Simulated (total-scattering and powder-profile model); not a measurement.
# Pair distribution function of Ag

Silver (Ag) (space group Fm3̄m, No. 225), a = 4.085 Å. Total scattering of X-rays by this structure would give the G(r) below, computed and cut at Q = 27 Å⁻¹.

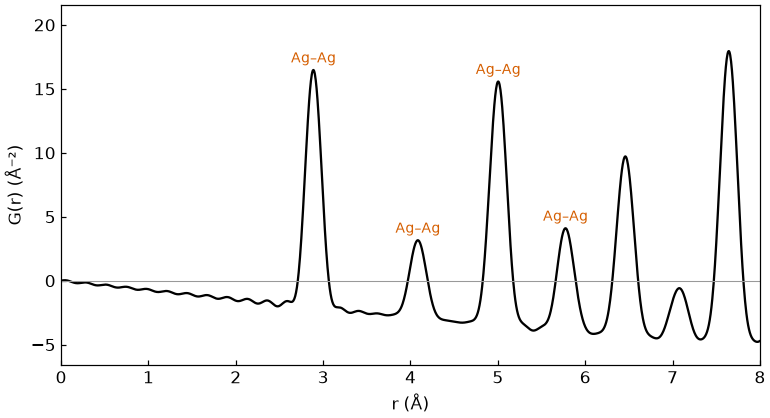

The first peak, at 2.89 Å, comes from Ag–Ag pairs: in the structure Ag has 12 Ag neighbours at 2.89 Å. Next come Ag–Ag pairs at 4.09 Å. Below the first distance there are no pairs, so G(r) falls along −4πρ₀r, here with ρ₀ = 0.059 atoms/Å³; the ripples on that line and between the peaks come from the cut at Q = 27 Å⁻¹.
